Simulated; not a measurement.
# One crystal, many levels of theory: SnS2 (P6_3mc), part 2 of 2

Wanted: a ladder of band gaps for SnS2 (P6_3mc), cheapest first.

Density functionals, hybrids and G0W0, plane waves, PAW. Known limits of the many-body steps: not at the basis limit; no spin-orbit coupling; coarse k mesh.

So far. Step 5 (PBE0 on the 6×6×2 mesh): The gap stands +1.74 eV against LDA. Step 6 (G0W0@LDA, 6×6×2 mesh, 839 empty bands, screening to 200 …): The gap on the mesh goes from 0.85 eV to 1.73 eV, a correction of +0.89 eV. Between the two edge states, bare exchange in place of the xc potential would open the gap by 6.24 eV, and correlation takes back 5.36 eV.

In doubt: masses and optical values from hybrid runs of this build are listed as unsure (steps 7, 8), which bears on the screening that GW takes from such a start.

## Step 7: G0W0@HSE06, 6×6×2 mesh, 389 empty bands, screening to 120 eV

One-shot GW remembers its start. Another functional's orbitals and levels show by how much. Bands and cutoff are not those of the step before, so part of the change comes from them.

This step: G0W0 on HSE06, plane waves, PAW.

The input, input.yaml:

```yaml
crystal:
  lattice:
    - [3.6329521129, 0.0, 0.0]
    - [-1.8164760564, 3.1462288205, 0.0]
    - [0.0, 0.0, 11.4301507373]
  atoms:
    - { symbol: Sn, position: [0.3333333333, 0.6666666667, 0.6251043855] }
    - { symbol: Sn, position: [0.6666666667, 0.3333333333, 0.1251043855] }
    - { symbol: S, position: [0.6666666667, 0.3333333333, 0.7532371345] }
    - { symbol: S, position: [0.3333333333, 0.6666666667, 0.2532371345] }
    - { symbol: S, position: [0.0, 0.0, -0.00333952] }
    - { symbol: S, position: [0.0, 0.0, 0.49666048] }
kpoints:
  mp_grid: { grid: [6, 6, 2] }
hamiltonian:
  xc: hse06
scf:
  occupations: { method: fixed }
gw:
  n_empty_bands: 389
  ecut_chi: 120
  qp_bands: [v2, c2]
  qp_kpoints: band_edges
  screening: { model: contour_deformation }
```

Run with:

```bash
$ dft run input.yaml --threads 3 --pin off --max-ram 92160MiB --backend cuda --events-out ev --progress --plain --runs-dir out --devices 1 --max-vram 13GiB
```

Numbers of over 12 decimals in the logs are rounded to 6 here.

Output:

```text
GPUs: using 1 of 1 available (devices: 1).
[...]
GPU FFT provider: cuFFT
GPU libraries: cuBLAS 13.8.2, cuFFT 12.4.0, cuSOLVER 12.3.4
Crystal: 6 atoms, lattice volume = 130.648 Å³
Basis set: ecut = 420 eV, 2499 PW (Γ)
Bands: 32, of which v1, the nominal top of the filled ones, is band 26 counted from 1 (25 counted from 0)
Symmetry: 12 space group operations
[...]
k-points: 14 of 72
[...]
1    27     10.1762   -11.9163    -3.6833   -15.7878  0.8020    10.3647    10.3643  root
     1    28     10.1762   -11.9163    -3.6833   -15.7878  0.8020    10.3647    10.3643  root
[...]
12    25      5.3533   -17.6835     2.1258   -15.3962  0.7628     5.1914     5.1918  root
    12    26      6.1663   -18.3934     1.9313   -16.3114  0.7712     6.0153     6.0156  root
    12    27     10.1116   -11.1563    -3.7035   -15.0909  0.7902    10.3432    10.3427  root
    12    28     10.1116   -11.1563    -3.7035   -15.0909  0.7902    10.3432    10.3427  root
[key lines of the parts left out:]
Free energy (F): -15669.221758 eV
Fermi energy:    6.568501 eV
```

It took 57 s on 1 × NVIDIA H100 80GB HBM3 (shared by 6 runs) with 3 threads of AMD EPYC 7R13 (Zen 3), shared host; peak memory 2 GiB; 61 s of CPU time.

This step gave:

| Quantity | Value |
| --- | --- |
| bands summed | 415 |
| RPA ε∞ on this mesh (eigenvalues) | 5.116, 6.610, 6.610 |
| plane waves in the screening matrix | 411 |
| G0W0 gap on the mesh | 2.215 eV |
| k of the valence top | 0, 0, 0 |
| k of the conduction bottom | 0, -0.5, 0 |
| starting gap on the mesh | 1.899 eV |
| least direct G0W0 gap on the computed points | 2.580 eV |

Against the run with 6×6×2 mesh, 839 empty bands, screening to 200 eV on LDA, the gap moves by +0.48 eV, while the start moved by +1.05 eV.

## Step 8: G0W0@PBE0, 6×6×2 mesh, 389 empty bands, screening to 120 eV

This step: G0W0 on PBE0, plane waves, PAW.

input.yaml: that of step 7 with these lines changed.

```diff
@@ -15,3 +15,3 @@
 hamiltonian:
-  xc: hse06
+  xc: pbe0
 scf:
```

Output:

```text
GPUs: using 1 of 1 available (devices: 1).
[...]
GPU FFT provider: cuFFT
GPU libraries: cuBLAS 13.8.2, cuFFT 12.4.0, cuSOLVER 12.3.4
Crystal: 6 atoms, lattice volume = 130.648 Å³
Basis set: ecut = 420 eV, 2499 PW (Γ)
Bands: 32, of which v1, the nominal top of the filled ones, is band 26 counted from 1 (25 counted from 0)
Symmetry: 12 space group operations
[...]
k-points: 14 of 72
[...]
1    27     10.4991   -11.8775    -3.6210   -15.4484  0.8155    10.4491    10.4491  root
     1    28     10.4991   -11.8775    -3.6210   -15.4484  0.8155    10.4491    10.4491  root
[...]
12    25      4.9683   -17.7055     2.0121   -15.7966  0.7808     5.0714     5.0716  root
    12    26      5.7976   -18.4060     1.8328   -16.6853  0.7871     5.9095     5.9097  root
    12    27     10.4733   -11.1199    -3.6188   -14.7017  0.8054    10.4364    10.4364  root
    12    28     10.4733   -11.1199    -3.6188   -14.7017  0.8054    10.4364    10.4364  root
[key lines of the parts left out:]
Free energy (F): -15668.501165 eV
Fermi energy:    6.200980 eV
```

The job ended after 64 s (1 × NVIDIA H100 80GB HBM3 (shared by 6 runs) with 3 threads; peak memory 1.9 GiB).

Numbers from this step:

* bands summed: 415
* RPA ε∞ on this mesh (eigenvalues): 4.642, 5.953, 5.953
* plane waves in the screening matrix: 411
* G0W0 gap on the mesh: 2.390 eV
* k of the valence top: 0, 0, 0
* k of the conduction bottom: 0, -0.5, 0
* starting gap on the mesh: 2.591 eV
* least direct G0W0 gap on the computed points: 2.750 eV

Against the run with 6×6×2 mesh, 389 empty bands, screening to 120 eV on HSE06, the gap moves by +0.17 eV, while the start moved by +0.69 eV.

## Step 9: All levels together

Times are wall times on 1 × NVIDIA H100 80GB HBM3 (shared by 6 runs) with 3 threads of AMD EPYC 7R13 (Zen 3), shared host, good to a factor of about two. G0W0 rows are gaps on the mesh, lowered by the amount that the mesh misses the start's edges, a rough step that assumes the same correction there, and left as they are where G0W0 moved an edge. Each GW time includes its own self-consistent start, and the row with a band path holds that path's cost.

| level | mesh | empty bands, cutoff | gap (eV) | least direct gap (eV) | time |
| --- | --- | --- | --- | --- | --- |
| LDA | 12×12×2 | - | 0.84 | 1.25 | 7.4 s |
| LDA+SOC | 12×12×2 | - | 0.84 | 1.25 | 9.1 s |
| HSE06 | 6×6×2 | - | 1.89 | 2.27 | 29 s |
| PBE0 | 6×6×2 | - | 2.58 | 2.96 | 21 s |
| G0W0@LDA | 6×6×2 | 839, 200 eV | 1.73 | - | 1.8 min |
| G0W0@HSE06 | 6×6×2 | 389, 120 eV | 2.20 | - | 57 s |
| G0W0@PBE0 | 6×6×2 | 389, 120 eV | 2.38 | - | 64 s |

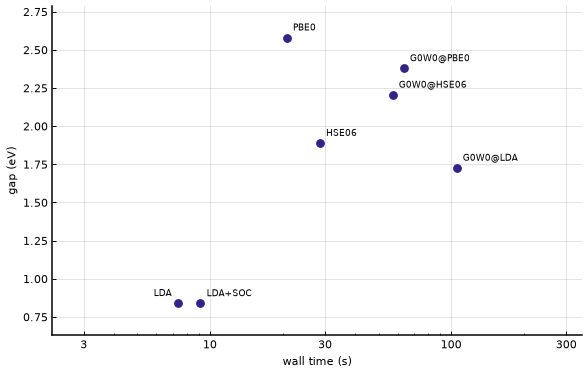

Gap against wall time for each level.

## Step 10: What came out

| Property | Result |
| --- | --- |
| LDA | 0.84 eV |
| LDA+SOC | 0.84 eV |
| HSE06 | 1.89 eV |
| PBE0 | 2.58 eV |
| G0W0@LDA | 1.73 eV (865 bands) |
| G0W0@HSE06 | 2.20 eV (415 bands) |
| G0W0@PBE0 | 2.38 eV (415 bands) |
| how G0W0 is read | gap on the mesh, lowered by the amount that the mesh misses the start's edges, a rough step that assumes the same correction there |
| known limits | not at the basis limit; no spin-orbit coupling; coarse k mesh |

In words: The lowest rung within 0.25 eV of G0W0@LDA is HSE06 (1.89 eV), though that yardstick moves with the start of G0W0. Of the functionals, HSE06 lies nearest G0W0@LDA (+0.16 eV), at 0.27 times its time. The G0W0 values span 0.65 eV over their starting points, which themselves span 1.74 eV; the highest and lowest are at different counts of bands, so the spread is not like for like. PBE0 lies 0.69 eV above HSE06, from the long-range exchange that HSE06 screens away. Spin-orbit coupling changes the LDA gap by −0.001 eV; only rows marked SOC hold it. The G0W0 rows differ in bands and cutoff, so their differences hold a basis part of either sign. Bands and cutoff are finite, so the gap is not at the basis limit. The miss can reach some tenths of an eV and take either sign; the mesh is an error of its own. The 6×6×2 mesh is coarse for this cell (its supercell is 22 Å along the shortest edge). The RPA ε∞ on it, from the LDA start, is 7.87 and 9.53; such meshes misread the long-range screening, most where the gap is narrow. The program warns that the mesh is coarse for exact exchange, which bears on the hybrid start's gap.

[Paths, hosts, dates, memory and timing lines, banners, echoed tables and standing remarks are left out of the program output.]

[Logs are printed without paths, hosts, clocks, repeated set-up lines and the standing remarks that a program may print on its own settings, such as how far it seeks lower states.]

[Runs of the session that timed out or met a known fault of the program may be left out.]

[Cells called generated may have been cut or substituted from an entry of the Crystallography Open Database or the Materials Project.]

[Hosts, paths, dates, database ids (printed as entryN), source tags and the programs' standing remarks are cut or masked in the printed files.]
